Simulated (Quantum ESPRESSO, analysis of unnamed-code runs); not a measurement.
# AlN (P6_3mc):V_N, the line between charges +1/0 (Quantum ESPRESSO), part 2 of 2

How strongly does a change of charge (+1/0) at V_N couple to the lattice of AlN (P6_3mc)? Model: a cell of 72 host atoms with 1 N taken out.

Quantum ESPRESSO 7.5; Quantum ESPRESSO plane-wave DFT, PBE, GBRV 1.5 PBE potentials; two charge states of a defect supercell and the line between their minima.

So far: The structure; Relaxation at charge +1; Relaxation at charge 0.

### 3. Relaxation at charge 0 (continued)

Level of this step: Quantum ESPRESSO plane-wave DFT, PBE, GBRV 1.5 PBE potentials; relaxation of all atoms of a defect supercell at fixed charge in a uniform background (Quantum ESPRESSO).

Levels next to the filling edge at the end (bands from 1, the run's own zero):

| spin | band | energy (eV) | filled by count |
| --- | --- | --- | --- |
| up | 138 | 6.563 | yes |
| up | 139 | 6.624 | yes |
| up | 140 | 6.624 | yes |
| up | 141 | 6.800 | yes |
| up | 142 | 10.141 | yes |
| up | 143 | 10.916 | no |
| up | 144 | 10.943 | no |
| up | 145 | 11.076 | no |
| up | 146 | 11.856 | no |
| up | 147 | 11.863 | no |
| down | 137 | 6.333 | yes |
| down | 138 | 6.629 | yes |
| down | 139 | 6.630 | yes |
| down | 140 | 6.778 | yes |
| down | 141 | 6.817 | yes |
| down | 142 | 10.818 | no |
| down | 143 | 11.094 | no |
| down | 144 | 11.142 | no |
| down | 145 | 11.154 | no |
| down | 146 | 11.938 | no |

First to last step the energy falls by 0.639 eV; the largest move, 0.11 Å, is that of Al33.

### 4. Single points along the line

The straight line between the two minima reduces the change of structure to one coordinate; points past both ends test how harmonic the wells are.

R(λ) = R₀ + λ (R₁ − R₀), centre of mass held: λ = 0 is the minimum of charge 0, λ = 1 that of charge +1. One of the runs, charge +1 at λ = 0:

The input, pw.in:

```
&CONTROL
  calculation = 'scf'
  prefix = 'pwscf'
  outdir = './tmp'
  pseudo_dir = './pseudo'
  tprnfor = .true.
  disk_io = 'low'
/
&SYSTEM
  ibrav = 0
  nat = 71
  ntyp = 2
  ecutwfc = 45
  ecutrho = 360
  nbnd = 149
  occupations = 'smearing'
  smearing = 'fd'
  degauss = 0.00073499
  tot_charge = 1
  nosym = .true.
/
&ELECTRONS
  conv_thr = 7d-08
  electron_maxstep = 100
  mixing_beta = 0.5
  startingpot = 'file'
  startingwfc = 'file'
/
ATOMIC_SPECIES
Al    26.9815 al_pbe_v1.uspp.F.UPF
N     14.0070 n_pbe_v1.2.uspp.F.UPF
CELL_PARAMETERS angstrom
   9.3970839448    0.0000000002    0.0000000000
  -4.6985421224    8.1381134997    0.0000000000
   0.0000000000    0.0000000000   10.0476192050
ATOMIC_POSITIONS crystal
Al     0.2232331062    0.1118585840    0.2485520207
Al     0.1111199546    0.2220657143    0.5000158769
[... 23 atom lines left out ...]
Al     0.4470770337    0.2284298285    0.5025772681
[... 6 atom lines left out ...]
Al     0.5560906630    0.4429747126    0.2406405467
Al     0.4470302908    0.5524685240    0.5053452516
[... 1 atom line left out ...]
Al     0.5549619847    0.4443835113    0.7454351059
[... 5 atom lines left out ...]
N      0.5554156227    0.7745330800    0.4408839820
[... 14 atom lines left out ...]
Al     0.7710028687    0.5524335625    0.5028465041
[... 13 atom lines left out ...]
N      0.7775798933    0.8887649627    0.6907744288
K_POINTS gamma
```

Command:

```bash
$ OMP_NUM_THREADS=1 mpirun -n 4 pw.x -in pw.in > pw.out
```

The program printed:

```text
[shortened: banners, details of potentials and solvers, and blank lines are left out]
[banner, memory and clock lines left out]
     gamma-point specific algorithms are used
     bravais-lattice index     =            0
     lattice parameter (alat)  =      17.7579  a.u.
     unit-cell volume          =    5185.3326 (a.u.)^3
     number of atoms/cell      =           71
     number of atomic types    =            2
     number of electrons       =       282.00
     number of Kohn-Sham states=          149
     kinetic-energy cutoff     =      45.0000  Ry
     charge density cutoff     =     360.0000  Ry
     scf convergence threshold =      7.0E-08
     mixing beta               =       0.5000
     number of iterations used =            8  plain     mixing
     Exchange-correlation= SLA  PW   PBE  PBE
                           (   1   4   3   4   0   0   0)
     crystal axes: (cart. coord. in units of alat)
               a(1) = (   1.000000   0.000000   0.000000 )
[...]
The initial density is read from file :
     ./tmp/pwscf.save/charge-density
     Self-consistent Calculation
     iteration #  1     ecut=    45.00 Ry     beta= 0.50
[...]
total energy              =    -953.30765785 Ry
     estimated scf accuracy    <       1.88443579 Ry
     iteration #  2     ecut=    45.00 Ry     beta= 0.50
[...]
total energy              =    -953.78809061 Ry
     estimated scf accuracy    <       0.00000027 Ry
     iteration # 10     ecut=    45.00 Ry     beta= 0.50
[...]
k = 0.0000 0.0000 0.0000 ( 13218 PWs)   bands (ev):
    -8.1901  -7.4083  -7.2928  -7.1082  -7.1075  -6.9635  -6.9620  -6.9090
[...]
the Fermi energy is     7.4124 ev
!    total energy              =    -953.78809060 Ry
     estimated scf accuracy    <       0.00000005 Ry
[...]
convergence has been achieved in  10 iterations
     Forces acting on atoms (cartesian axes, Ry/au):
     atom    1 type  1   force =    -0.01284036   -0.01069931   -0.00281053
[...]
Total force =     0.179123     Total SCF correction =     0.000457
```

Energies over each state's relaxed minimum (eV):

| λ | Q (amu½ Å) | charge +1 | charge 0 |
| --- | --- | --- | --- |
| -0.4 | -0.486 | 0.9138 | 0.0741 |
| 0 | 0.000 | 0.4649 | 0.0000 |
| 0.5 | 0.608 | 0.1158 | 0.1112 |
| 1 | 1.216 | 0.0000 | 0.4208 |
| 1.4 | 1.702 | 0.0728 | 0.6366 * |

A star marks a point with partly filled levels or a much changed spin density, which may lie on another state.

### 5. Configuration-coordinate diagram

Each curve is fitted by a parabola E = ½ Ω² Q² through its minimum; S = relaxation energy / ħΩ. Starred points are left out of the fits.

ΔQ = 1.215 amu½ Å, ΔR = 0.261 Å, modal mass 21.7 amu.

| state | ħΩ (meV) | relaxation energy (eV) | S | largest miss (meV) |
| --- | --- | --- | --- | --- |
| charge +1 | 51.3 | 0.465 | 9.05 | 1.8 |
| charge 0 | 48.9 | 0.421 | 8.60 | 6.4 |

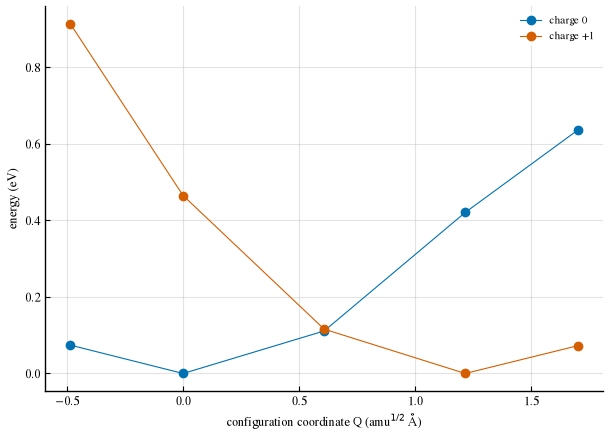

The computed points of both states, each from its own minimum.

### 6. Summary of results

| Item | Value |
| --- | --- |
| ΔQ | 1.22 amu½ Å |
| relaxation energy of charge plus 1 | 0.46 eV |
| relaxation energy of charge 0 | 0.42 eV |
| Huang–Rhys factor of charge 0 | 8.6 |

In words: The change of charge moves the atoms by ΔQ = 1.22 amu½ Å, and the cell's lattice takes up 0.46 eV (charge +1) and 0.42 eV (charge 0). From the minimum of charge 0 to that of charge +1 the largest moves are 0.07 to 0.10 Å, by 3 Al and 2 N atoms, 1.9 to 3.2 Å from the defect's centre. These are differences at fixed charge from uncorrected cell energies; ions beyond the cell can't answer, so in an ionic host they are too small. No level is placed here, since that needs the host's edges and a correction. Limits: one start from small random displacements, which can miss a deeper distorted minimum; one cell of 71 atoms at the zone centre, images 9.4 Å apart; that one point can miss the host's band edges, so a level near an edge may be bound by the sampling alone; PBE makes the gap too small and tends to spread out bound carriers.

[Logs are printed without paths, hosts, clocks, repeated set-up lines and the standing remarks that a program may print on its own settings, such as how far it seeks lower states.]

[Hosts, paths, dates, database ids (printed as entryN), source tags and the programs' standing remarks are cut or masked in the printed files.]
